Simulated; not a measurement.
# Single-point calculation, with input and output: PtRh

System: PtRh (2 atoms in the cell).
Method: DFT, PBE, dispersion d3bj, plane waves, PAW, no spin polarisation.

The structure derives from a Materials Project entry. Figures and captions count atoms from 1; the log counts them from 0 in places.

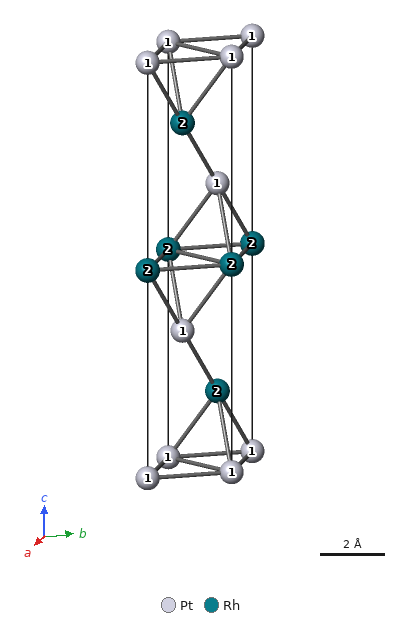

Fig. 1: The input geometry (ball-and-stick view of the cell 3 times as large as that of the calculation, set on its symmetry axes, seen slightly off an axis; atoms are numbered from 1 in the order of the input). An atom can appear more than once, as a periodic image. Near neighbours in the periodic cell (some may lie outside the picture): Pt has 6 Pt at 2.74 Å and 6 Rh at 2.74 Å; Rh has 6 Pt at 2.74 Å and 6 Rh at 2.74 Å.

Key numbers

- outcome: converged
- space group (tolerance 0.01 Å): R-3m (166)
- electrons treated: 35
- free energy: −18927.3008 eV
- Fermi energy: 22.684 eV
- pressure: −2.84 GPa
- largest force (length of the vector): under 0.001 eV/Å
- hardware: 4 threads of Arm Neoverse V1, 112 GiB of memory available, shared host
- wall time: 3.4 s (CPU time 13 s)
- peak memory: 0.45 GiB

Notes

Settings chosen away from the usual ones: hamiltonian.dispersion = "d3bj". Spin–orbit coupling is left out, which matters for Pt.

Input file
```yaml
crystal:
  lattice:
    - [1.370261143075, 0.7911206398144, 4.4762416082]
    - [-1.370261143075, 0.7911206398144, 4.4762416082]
    - [0.0, -1.582241279629, 4.4762416082]
  atoms:
    - { symbol: Pt, position: [0.0, 0.0, 0.0] }
    - { symbol: Rh, position: [0.5, 0.5, 0.5] }
basis:
  ecutwfc: 420
  ecutrho_ratio: 4
kpoints:
  mp_grid: { grid: [14, 14, 14] }
hamiltonian:
  xc: pbe
  dispersion: d3bj
scf:
  occupations: { method: gaussian, width: 0.05 }
output:
  forces: true
  stress: true
  write_density: true
  write_potential: true
  elf: true
  volumetric_format: npy
```

Run as:
```bash
dft run input.yaml --threads 4 --pin off --max-ram 9216MiB --backend cpu --events-out ev --progress --plain --runs-dir out
```

The program's output
```
basis.fft_grid_basis auto: the FFT boxes are laid along the combinations [[1, -1, 0], [0, 1, 0], [0, -1, 1]] of the cell's own vectors, 2.741, 4.748 and 2.741 Å long. The dense box has 20×32×20 points. Along the cell's own vectors, as sized, it would have 32×32×32, 2.56 times as many. Of the 12 symmetry operations that the crystal satisfies within crystal.symmetry.tolerance (time reversal apart; of a slab, those that keep its plane) the dense box along the cell's own vectors carries 12, and the one as laid loses 8 of those. basis.fft_grid_basis: typed keeps the cell's own vectors: state it where this run's energies or levels are differenced outside the engine with another run's, or held beside a run that keeps those vectors. Those combinations have planes normal to reciprocal vector 3, as the cell's own vectors have. Each planar average written beside output.write_density, output.write_potential has a row for each plane of the box: 20. The volumetric files lie along those combinations, not along the cell's own vectors: a cube or XSF file states them, and fields.json those of NumPy files.
Engine: dft, aarch64-unknown-linux-gnu
Pseudopotentials: kind: paw
Pseudopotential: Pt, paw, valence charge 18, recommended cutoff 420 eV (normal), Pt.paw
Pseudopotential: Rh, paw, valence charge 17, recommended cutoff 420 eV (normal), Rh.paw
Functional definition: PBE
  parameter kappa = 0.804
  parameter beta = 0.06672455060314922
  exchange = pbe_x(kappa = kappa, mu = beta*pi^2/3)
  correlation = pbe_c(beta = beta)
Crystal: 2 atoms, lattice volume = 29.115 Å³
Basis set: ecut = 420 eV, 555 PW (Γ), FFT grids on a1−a2, a2, −a2+a3, exchange–correlation on 40×64×40 points (8 copies of the dense FFT grid, shifted against one another)
Bands: 22, of which v1, the nominal top of the filled ones, is band 18 counted from 1 (17 counted from 0)
Symmetry: 12 space group operations
Space group: R-3m (ITA 166), of the structure as read, at distance tolerance 3.1e-5 Å
k-points: 288 of 2744
Non-local potential: Pt, projectors of the file, l = 0: 3, l = 1: 2, l = 2: 2, l = 3: 1
Non-local potential: Rh, projectors of the file, l = 0: 3, l = 1: 2, l = 2: 2, l = 3: 1
PAW form: soft (Blöchl's): semilocal exchange-correlation on the pseudo side does not see the compensation charge
PAW one-centre angular grid: Pt, 590 points (default); XC on 64 Gauss nodes
PAW one-centre angular grid: Rh, 590 points (default); XC on 64 Gauss nodes
Initial density: superposition of atomic densities (neutral atoms: chi_scale 0, normalization atom), corrected by the library's trained network
Initial wavefunctions: pseudopotential atomic-orbital guess
Functional: x = pbe(κ = 0.804, μ = 0.2195149727645171), c = pbe(β = 0.06672455060314922)
SCF iter   1: F=—  HF=-18927.299628 eV  |F-HF|=—  |Δ(HF+E_count)|=         —  Δρ=6.23e-3  dr2=1.55e-2  ethr=1.77e-3  ⟨swp⟩=5.3  Hψ=25679  notcnv=0
preconditioner: auto → Kerker (q_TF=auto, 2.813 Å⁻¹)  [metal: Δε(μ)=0.004 eV  Ē_g=9.304 eV  σ=0.050 eV  W_gap=0.05  n_scr=16 (ndim 8)  ℏωp=30.0 eV  f_vac=0.000  D(μ)=4.05/eV (n_scr^D=60)]
SCF iter   2: F=—  HF=-18927.300741 eV  |F-HF|=—  |Δ(HF+E_count)|=   1.11e-3  Δρ=2.95e-3  dr2=3.70e-3  ethr=4.42e-5  ⟨swp⟩=1.5  Hψ=9313  notcnv=0
SCF iter   3: F=—  HF=-18927.300813 eV  |F-HF|=—  |Δ(HF+E_count)|=   7.21e-5  Δρ=5.21e-4  dr2=1.29e-4  ethr=1.06e-5  ⟨swp⟩=1.0  Hψ=6234  notcnv=0
SCF iter   4: F=—  HF=-18927.300811 eV  |F-HF|=—  |Δ(HF+E_count)|=   2.06e-6  Δρ=1.11e-4  dr2=7.68e-6  ethr=3.69e-7  ⟨swp⟩=1.0  Hψ=6235  notcnv=0
SCF iter   5: F=—  HF=-18927.300817 eV  |F-HF|=—  |Δ(HF+E_count)|=   6.10e-6  Δρ=3.23e-5  dr2=7.16e-7  ethr=2.19e-8  ⟨swp⟩=1.6  Hψ=7442  notcnv=0
SCF iter   6: F=-18927.300817 eV  HF=-18927.300817 eV  |F-HF|=5.32e-9  |Δ(HF+E_count)|=   7.45e-8  Δρ=9.90e-6  dr2=1.83e-8  ethr=2.86e-10  ⟨swp⟩=8.6  Hψ=37956  notcnv=0
SCF 1 converged in 6 iterations: F = -18927.300817 eV  dr2 = 1.83e-8
  greatest PAW one-centre occupation: 1.000 electrons in one spin orbital (limit 2), on the Pt atom at site 0 (counted from 0), in its partial waves of l = 0
```

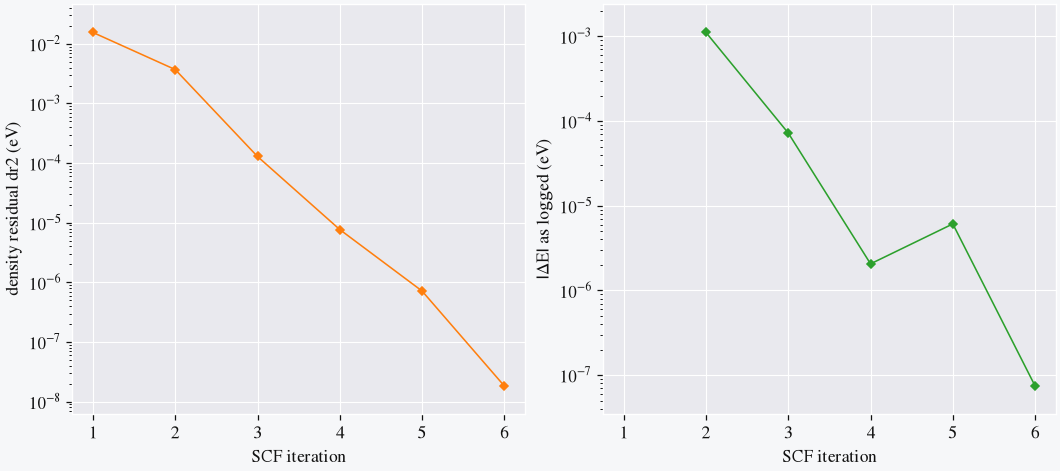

Fig. 2: Convergence of the self-consistent field: density residual dr2 and size of the energy change against the SCF iteration. The residual falls at every step.

```
SCF converged after 6 iterations
Free energy (F): -18927.300817 eV
Harris-Foulkes:  -18927.300817 eV  (|F-HF|=5.32e-9)
Internal energy: -18927.295827 eV  (E = F + TS)
E sigma→0 (E₀):  -18927.298322 eV
Entropy (-TS):   -0.004990 eV (-2.495 meV/atom)
Fermi energy:    22.683821 eV
--- Per-component energies (eV) ---
  E_band       = -222.544665
  E_kinetic    = 1211.313266
  E_local      = -3050.442600  (includes V_loc(G=0)·N_el)
  E_nonlocal   = 554.330426
  E_hartree    = 1102.020712
  E_xc         = -484.025469
  E_vxc        = -581.879922  (∫ρ·V_xc dr)
  E_paw        = -13041.023150  (= ΣΔE_a)
  E_vpaw       = -559.909429  (= ΣTr[D̂ρ^β])
  E_aug_tail   = 0.001070  (compensation charges beyond the density's cutoff)
  E_ewald      = -5218.058527
  E_disp       = -1.411556  (pairwise vdW)
  E_smearing   = -0.004990  (= −TS)
  E_closure    = -0.000000  (closes the sum)
  Σ components = -18927.300817   (vs F -18927.300817, Δ=0.00e0)
--- Forces (eV/Å), atoms counted from 1 ---
  atom   1  Pt    -0.00000000     0.00000000     0.00000000
  atom   2  Rh     0.00000000     0.00000000     0.00000000
  max |Σ_I F_I| component: 3.37e-29 eV/Å
--- Stress (GPa, compression-positive) ---
       -2.143367       0.000000       0.000000
        0.000000      -2.143367       0.000000
        0.000000       0.000000      -4.219349
  P = ⅓ Tr σ = -2.8354 GPa (-28.354 kbar)
--- Band table (eV; the first three rows and the last of 288) ---
  k-point 0: bands = ["-76.0872", "-55.9378", "-30.3469", "-30.0866", "-30.0866", "-23.8251", "-23.5717", "-23.5717", "13.2324", "16.1090", "18.7601", "18.7601", "19.3404", "19.5309", "19.5309", "21.3797", "21.3797", "22.7279", "22.9791", "22.9791", "29.8459", "37.2480"]
  k-point 1: bands = ["-76.0859", "-55.9349", "-30.3438", "-30.1072", "-30.0916", "-23.8228", "-23.5951", "-23.5773", "13.4272", "16.2528", "18.6498", "18.8913", "19.3749", "19.4410", "19.6080", "21.2367", "21.4128", "21.6460", "22.9166", "24.2696", "29.8356", "37.5408"]
  k-point 2: bands = ["-76.0822", "-55.9268", "-30.3352", "-30.1647", "-30.1057", "-23.8163", "-23.6603", "-23.5930", "13.9853", "16.6475", "18.3735", "19.0265", "19.2608", "19.6368", "19.8180", "20.5492", "21.0759", "21.5350", "22.7444", "25.7256", "29.8957", "38.0452"]
  k-point 287: bands = ["-76.0871", "-55.9380", "-30.3373", "-30.0865", "-30.0865", "-23.8433", "-23.5721", "-23.5721", "14.3384", "16.6340", "18.5248", "19.0249", "19.0249", "19.4007", "20.1697", "20.1697", "21.1220", "21.1220", "21.8772", "21.8772", "36.5439", "36.9212"]
```

File rho_z.tsv
```
# z_ang	rho[e/angstrom^3]
# format = dft-planar-average/11
# lattice	1.370261143	0.791120640	4.476241608
# lattice	-1.370261143	0.791120640	4.476241608
# lattice	0.000000000	-1.582241280	4.476241608
# sites	2
# site	78	0.000000000	0.000000000	0.000000000
# site	45	0.000000000	-0.000000000	6.714362412
0.000000	1.389304e0
0.237383	1.355798e0
0.474765	1.263266e0
0.712148	1.141634e0
0.949531	1.038237e0
1.186914	9.944792e-1
1.424296	1.029895e0
1.661679	1.135319e0
1.899062	1.271388e0
2.136445	1.383499e0
2.373827	1.426584e0
2.611210	1.383499e0
2.848593	1.271388e0
3.085976	1.135319e0
3.323358	1.029895e0
3.560741	9.944792e-1
3.798124	1.038237e0
4.035507	1.141634e0
4.272889	1.263266e0
4.510272	1.355798e0
```

File v_z.tsv
```
# z_ang	v_es[eV]	v_tot[eV]
# format = dft-planar-average/11
# xc	pbe
# density_cutoff_ev	1680
# datasets	Pt=:simpson_from_first_knot:soft	Rh=:simpson_from_first_knot:soft
# lattice	1.370261143	0.791120640	4.476241608
# lattice	-1.370261143	0.791120640	4.476241608
# lattice	0.000000000	-1.582241280	4.476241608
# sites	2
# site	78	0.000000000	0.000000000	0.000000000
# site	45	0.000000000	-0.000000000	6.714362412
0.000000	9.655455e0	-4.327590e0
0.237383	9.811900e0	-4.150510e0
0.474765	1.016357e1	-3.745862e0
0.712148	1.046791e1	-3.376787e0
0.949531	1.059275e1	-3.190850e0
1.186914	1.056059e1	-3.173973e0
1.424296	1.043207e1	-3.279110e0
1.661679	1.021283e1	-3.506989e0
1.899062	9.880943e0	-3.867114e0
2.136445	9.528270e0	-4.249102e0
2.373827	9.372361e0	-4.417786e0
2.611210	9.528270e0	-4.249102e0
2.848593	9.880943e0	-3.867114e0
3.085976	1.021283e1	-3.506989e0
3.323358	1.043207e1	-3.279110e0
3.560741	1.056059e1	-3.173973e0
3.798124	1.059275e1	-3.190850e0
4.035507	1.046791e1	-3.376787e0
4.272889	1.016357e1	-3.745862e0
4.510272	9.811900e0	-4.150510e0
```

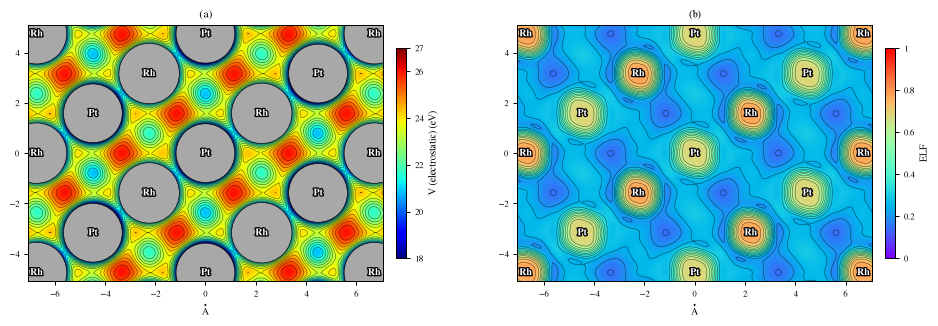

Fig. 3: (a) electrostatic potential energy of an electron; (b) electron localisation function on the (110) plane of the conventional cell. Grey discs, where drawn, cover atomic cores. Pt–Rh (2.74 Å): the ELF is about 0.30 at the midpoint (no localised pair between them). The strong features right at Pt and Rh lie inside the PAW spheres (semicore, d or f shells) and say nothing about bonding. Outside the cores the potential energy rises away from the atoms and is highest about 1.9 Å from the nearest atoms; outside the discs it spans about 7 eV, and its zero is arbitrary. In a PAW calculation such maps are meaningful between the atoms, not at the nuclei.

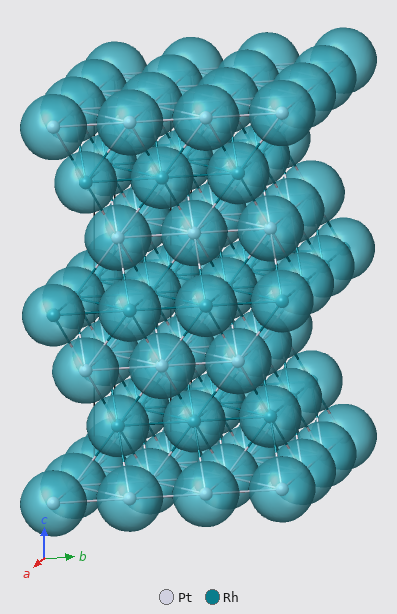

Fig. 4: Isosurface of the valence electron density at 0.5 e/Å³ (cyan), seen slightly off an axis. Sticks mark near contacts. The outline is the cell set on symmetry axes. At this value the density breaks into separate islands; it holds about 85 % of the electrons treated as valence (semicore included). It is pinched off along the Pt–Pt (2.74 Å), Rh–Rh (2.74 Å) and Pt–Rh (2.74 Å) contacts. On the grid the lowest density along these lines, outside the cores, is 0.41 e/Å³ (Pt–Pt, 2.74 Å), 0.34 e/Å³ (Rh–Rh, 2.74 Å) and 0.37 e/Å³ (Pt–Rh, 2.74 Å).
